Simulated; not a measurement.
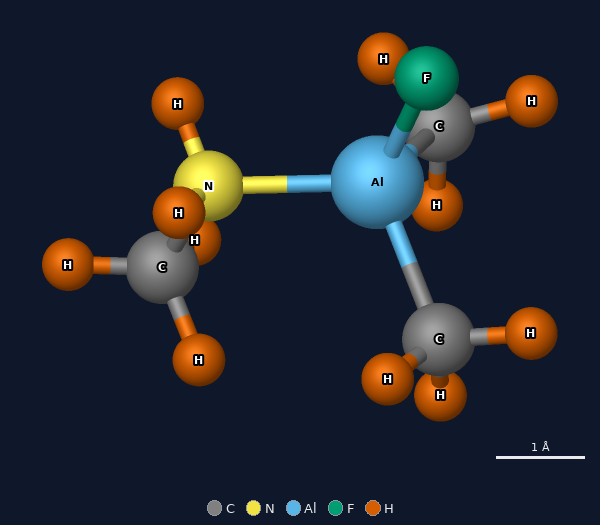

Fig. 1: The input geometry (ball-and-stick view, seen at a tilt). Sticks mark near contacts.

Geometry relaxation, with input and output: C3H11AlFN (part 1 of 2)

- system: C3H11AlFN, SMILES C[NH2+][Al-]([CH3])([CH3])[F]
- method: RKS PBE-D4/def2-SVP

The geometry: force-field start.

What the program printed
```
Functional definition: PBE
  name "PBE"
  cite "Perdew, Burke & Ernzerhof, Phys. Rev. Lett. 77, 3865 (1996) doi:10.1103/PhysRevLett.77.3865"
  parent pbe
  parameter kappa = 0.804
  parameter beta = 0.06672455060314922
  exchange = pbe_x(kappa = kappa, mu = beta*pi^2/3)
  correlation = pbe_c(beta = beta)
1625 factors; their error is unknown
mean field evaluation 1: about -14054.2813 eV, gradient 9.7e1 eV
mean field evaluation 2: about -14008.3631 eV, gradient 1.5e2 eV
mean field evaluation 4: about -14075.6910 eV, gradient 1.5e1 eV
mean field evaluation 8: about -14076.1179 eV, gradient 1.2e-1 eV
mean field evaluation 16: about -14076.0346 eV, gradient 2.5e-3 eV
mean field -14076.03455957 eV, -517.2847289854 hartree, gradient 4.4e-5 eV, S^2 0.000000; 0 other end points of the search recorded, 0 dependent functions left out
the calculation of the forces begins
reference -14076.03460331 eV, -517.2847305928 hartree; 29, 29 occupied and 114, 114 virtual orbitals, 1625 factors
relax step   1: F+E_penalty+E_count = -14076.37062276 eV  Δ(F+E_penalty+E_count) = +0.000e0 eV  max|allowed force component| = 3.983e0 eV/Å  Δτ_max = 0.0000 Å  (30 SCF iters, accepted)
these checks for a lower state are left out or cut short: starts, cluster_reference, orbital_swaps, neighbouring_geometries, increment
1625 factors; their error is unknown
mean field -14076.74763296 eV, -517.3109339490 hartree, gradient 1.4e-5 eV, S^2 0.000000; 0 other end points of the search recorded, 0 dependent functions left out
the calculation of the forces begins
reference -14076.74767652 eV, -517.3109355500 hartree; 29, 29 occupied and 114, 114 virtual orbitals, 1625 factors
relax step   2: F+E_penalty+E_count = -14077.08308434 eV  Δ(F+E_penalty+E_count) = -7.125e-1 eV  max|allowed force component| = 1.665e0 eV/Å  Δτ_max = 0.1951 Å  (36 SCF iters, accepted)
these checks for a lower state are left out or cut short: starts, cluster_reference, orbital_swaps, neighbouring_geometries, increment
1625 factors; their error is unknown
mean field evaluation 32: about -14076.8933 eV, gradient 2.2e-4 eV
mean field -14076.89325141 eV, -517.3162853284 hartree, gradient 2.1e-5 eV, S^2 0.000000; 0 other end points of the search recorded, 0 dependent functions left out
the calculation of the forces begins
reference -14076.89329491 eV, -517.3162869271 hartree; 29, 29 occupied and 114, 114 virtual orbitals, 1625 factors
relax step   3: F+E_penalty+E_count = -14077.22622737 eV  Δ(F+E_penalty+E_count) = -1.431e-1 eV  max|allowed force component| = 9.999e-1 eV/Å  Δτ_max = 0.0981 Å  (28 SCF iters, accepted)
these checks for a lower state are left out or cut short: starts, cluster_reference, orbital_swaps, neighbouring_geometries, increment
1625 factors; their error is unknown
mean field -14076.95136457 eV, -517.3184209476 hartree, gradient 1.8e-5 eV, S^2 0.000000; 0 other end points of the search recorded, 0 dependent functions left out
the calculation of the forces begins
reference -14076.95140834 eV, -517.3184225562 hartree; 29, 29 occupied and 114, 114 virtual orbitals, 1625 factors
relax step   4: F+E_penalty+E_count = -14077.28018672 eV  Δ(F+E_penalty+E_count) = -5.396e-2 eV  max|allowed force component| = 3.810e-1 eV/Å  Δτ_max = 0.1274 Å  (29 SCF iters, accepted)
these checks for a lower state are left out or cut short: starts, cluster_reference, orbital_swaps, neighbouring_geometries, increment
1625 factors; their error is unknown
mean field -14076.96665381 eV, -517.3189828167 hartree, gradient 1.4e-5 eV, S^2 0.000000; 0 other end points of the search recorded, 0 dependent functions left out
the calculation of the forces begins
reference -14076.96669751 eV, -517.3189844227 hartree; 29, 29 occupied and 114, 114 virtual orbitals, 1625 factors
relax step   5: F+E_penalty+E_count = -14077.29722207 eV  Δ(F+E_penalty+E_count) = -1.704e-2 eV  max|allowed force component| = 1.410e-1 eV/Å  Δτ_max = 0.0584 Å  (28 SCF iters, accepted)
these checks for a lower state are left out or cut short: starts, cluster_reference, orbital_swaps, neighbouring_geometries, increment
1625 factors; their error is unknown
mean field -14076.96950766 eV, -517.3190876938 hartree, gradient 1.4e-5 eV, S^2 0.000000; 0 other end points of the search recorded, 0 dependent functions left out
the calculation of the forces begins
reference -14076.96955139 eV, -517.3190893011 hartree; 29, 29 occupied and 114, 114 virtual orbitals, 1625 factors
relax step   6: F+E_penalty+E_count = -14077.30085716 eV  Δ(F+E_penalty+E_count) = -3.635e-3 eV  max|allowed force component| = 8.073e-2 eV/Å  Δτ_max = 0.0509 Å  (29 SCF iters, accepted)
these checks for a lower state are left out or cut short: starts, cluster_reference, orbital_swaps, neighbouring_geometries, increment
1625 factors; their error is unknown
mean field -14076.97016231 eV, -517.3191117518 hartree, gradient 1.5e-5 eV, S^2 0.000000; 0 other end points of the search recorded, 0 dependent functions left out
the calculation of the forces begins
reference -14076.97020611 eV, -517.3191133616 hartree; 29, 29 occupied and 114, 114 virtual orbitals, 1625 factors
relax step   7: F+E_penalty+E_count = -14077.30219142 eV  Δ(F+E_penalty+E_count) = -1.334e-3 eV  max|allowed force component| = 3.884e-2 eV/Å  Δτ_max = 0.0490 Å  (29 SCF iters, accepted)
these checks for a lower state are left out or cut short: starts, cluster_reference, orbital_swaps, neighbouring_geometries, increment
1625 factors; their error is unknown
mean field evaluation 64: about -14077.0496 eV, gradient 5.9e-1 eV
mean field -14076.97036857 eV, -517.3191193319 hartree, gradient 1.5e-5 eV, S^2 0.000000; 0 other end points of the search recorded, 0 dependent functions left out
the calculation of the forces begins
reference -14076.97041241 eV, -517.3191209427 hartree; 29, 29 occupied and 114, 114 virtual orbitals, 1625 factors
relax step   8: F+E_penalty+E_count = -14077.30236778 eV  Δ(F+E_penalty+E_count) = -1.764e-4 eV  max|allowed force component| = 2.151e-2 eV/Å  Δτ_max = 0.0146 Å  (30 SCF iters, accepted)
```

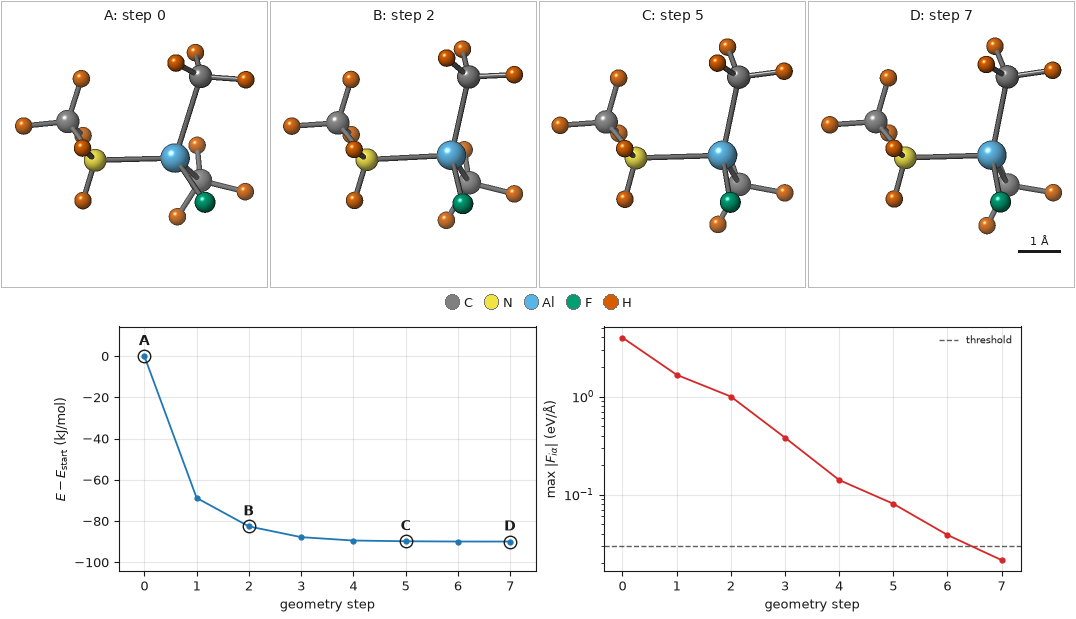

Fig. 2: Frames of the relaxation (ball-and-stick view, seen at a tilt) above the curves, on which the letters mark them (the first geometry is step 0 here and step 1 in the log).

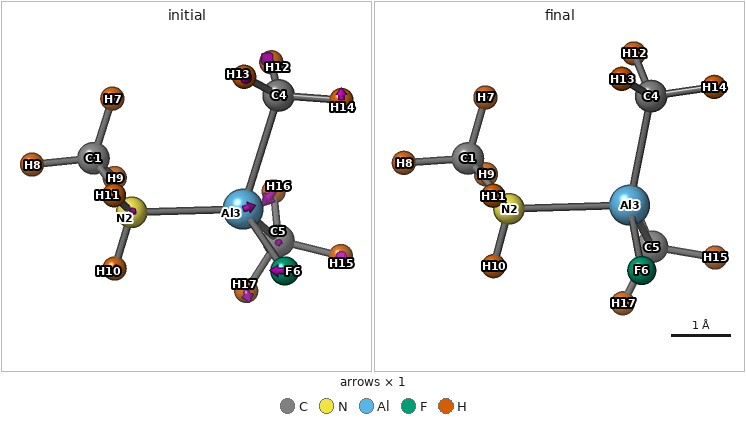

Fig. 3: Before (left) and after (right) the relaxation, at one scale (ball-and-stick view, seen at a tilt). The pink arrows give the displacements, at true length. After 7 geometry steps the energy has fallen by 89.9 kJ/mol. The largest force component goes from 4 to 0.022 eV/Å. The largest move after the best rigid fit is that of H16, 0.36 Å. Largest moves by element: H 0.36 Å, F 0.28 Å, Al 0.25 Å, C 0.12 Å, N 0.11 Å. Distances before and after: N2–Al3 1.921 → 2.079 Å, Al3–C4 2.091 → 1.978 Å, C4–H13 1.025 → 1.113 Å, Al3–F6 1.798 → 1.714 Å. Among the angles that change: N2–Al3–F6 110.5° → 94.7°, C4–Al3–C5 109.9° → 122.3°, H13–C4–H14 116.0° → 106.0°. (Atoms are counted from 1 in the order of the input.)

```
1625 factors; their error is unknown
mean field -14076.97036857 eV, -517.3191193319 hartree, gradient 1.9e-5 eV, S^2 0.000000; 1 other end points of the search recorded, 0 dependent functions left out
the calculation of the forces begins
reference -14076.97041241 eV, -517.3191209427 hartree; 29, 29 occupied and 114, 114 virtual orbitals, 1625 factors
Total energy: -14077.30241162 eV, -517.3313216886 hartree
Atom 0 at     0.132844    -1.971181    -0.365701 Å, force     0.003745    -0.010161     0.006024 eV/Å
Atom 1 at    -0.106725    -0.767994    -1.186853 Å, force    -0.005598     0.021512    -0.006040 eV/Å
Atom 2 at    -0.122546     1.048317    -0.174470 Å, force     0.001327     0.008573     0.004742 eV/Å
Atom 3 at     1.724416     1.150012     0.524886 Å, force     0.005677    -0.007456     0.001233 eV/Å
Atom 4 at    -1.692101     0.848006     1.011880 Å, force    -0.004868    -0.008551     0.005026 eV/Å
Atom 5 at    -0.404932     1.989012    -1.579346 Å, force    -0.000611    -0.005340     0.000187 eV/Å
Atom 6 at     1.110308    -1.869755     0.142792 Å, force     0.000505    -0.000031    -0.000331 eV/Å
Atom 7 at     0.128944    -2.909130    -0.958012 Å, force    -0.000485     0.003098    -0.002829 eV/Å
Atom 8 at    -0.649010    -2.034603     0.414675 Å, force    -0.001499     0.000599     0.000701 eV/Å
Atom 9 at    -1.010062    -0.834080    -1.679820 Å, force     0.001523    -0.005441     0.001156 eV/Å
Atom 10 at     0.604238    -0.681879    -1.928835 Å, force     0.000164    -0.005310     0.002524 eV/Å
Atom 11 at     1.938951     0.413642     1.330572 Å, force    -0.000983     0.003362    -0.004603 eV/Å
Atom 12 at     2.487112     1.001771    -0.271425 Å, force    -0.000502     0.001132     0.002801 eV/Å
Atom 13 at     1.928870     2.151171     0.962929 Å, force    -0.002878    -0.000302    -0.001796 eV/Å
Atom 14 at    -1.938500     1.810518     1.510960 Å, force     0.003441    -0.002076    -0.004084 eV/Å
Atom 15 at    -1.542702     0.108726     1.829660 Å, force    -0.001391     0.004209    -0.006981 eV/Å
Atom 16 at    -2.608005     0.547048     0.456510 Å, force     0.002431     0.002182     0.002270 eV/Å
Dipole moment:     0.064885    -1.104502    -0.226590 e Å
```

Trajectory as extended XYZ (Å, eV, eV/Å), 8 frames, from step=1 to step=8
```
17
Properties=species:S:1:pos:R:3:forces:R:3 step=1 energy=-14076.37062
C     0.1516   -1.9834   -0.3954   -1.9258   1.4738   1.0251
N    -0.1252   -0.7990   -1.2914    0.3436  -1.0639   0.2051
Al   -0.1613    0.8666   -0.3358    1.0546   3.7689   1.1359
C     1.6993    1.1305    0.5817   -3.9826  -0.0217   1.7711
C    -1.5786    0.8339    1.0223    0.8020  -0.0751   0.2592
F    -0.4096    2.2397   -1.4705    0.1242  -1.6844   0.5281
H     1.1153   -1.8508    0.1048    0.2975   0.1104   0.1659
H     0.1390   -2.8601   -1.0087   -0.0012  -1.2890  -0.4106
H    -0.6995   -1.9918    0.3971    1.2554  -0.2071  -0.9876
H    -1.0383   -0.9161   -1.7504    0.0502  -0.1329  -0.3422
H     0.6251   -0.7714   -1.9904   -0.1140   0.1300  -0.4727
H     1.6749    0.5123    1.5246    0.3942   0.2462  -0.5154
H     2.3927    0.8321   -0.1124    2.8456  -0.7139  -1.8039
H     1.7268    2.2014    0.8666    0.2638  -0.0735  -0.1852
H    -1.8105    1.8646    1.3582    0.0108   0.0658  -0.1478
H    -1.2441    0.2859    1.9383   -0.2854  -0.0650  -0.2360
H    -2.4765    0.4052    0.6018   -1.1329  -0.4686   0.0110
```

The run behind this (17 atoms in its input) took 15 s (wall time) on 4 threads of Arm Neoverse V2. Launch command: `dft run in.yaml --threads 4 --pin off --events-out ev --progress --plain --max-ram 11315MiB`. The host was shared, and the program was a development build.
